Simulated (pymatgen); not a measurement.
# ZnCr₂S₄: X-ray powder diffraction

ZnCr₂S₄ is cubic, space group Fd3̄m (No. 227). This is a computed pattern, not a measured one: kinematic X-ray intensities for Co Kα radiation (1.7903 Å) from 10° to 75°, with the atoms at rest and neutral spherical atoms. Lines under 2 % of the strongest are left out.

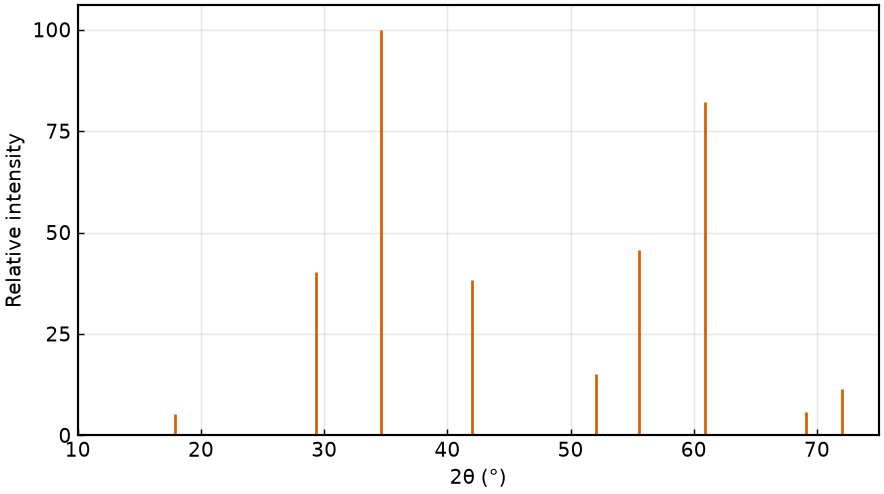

## Read from the plot

1. How many lines reach a fifth of the strongest?
2. Where would the line at 60.94° stand with Mo Kα radiation (0.71073 Å)?
3. Which spacing of lattice planes gives the strongest line?
4. The line at 60.94° is (440). How long is the edge of the cubic cell?

## Answers

1. Five: at 29.4°, 34.6°, 42.0°, 55.5° and 60.9°.
2. The spacing stays at 1.765 Å, so sin θ = 0.71073 / (2 × 1.765) = 0.2013 and 2θ = 23.2°.
3. d = λ / (2 sin θ) = 1.7903 / (2 × sin 17.295°) = 3.011 Å; the planes are (311).
4. a = d√32 = 1.765 × 5.657 = 9.98 Å.

Run time: 2.6 s on 1 thread of Intel Xeon 6975P-C (Granite Rapids), shared host (pymatgen, X-ray powder pattern, ZnCr2S4).
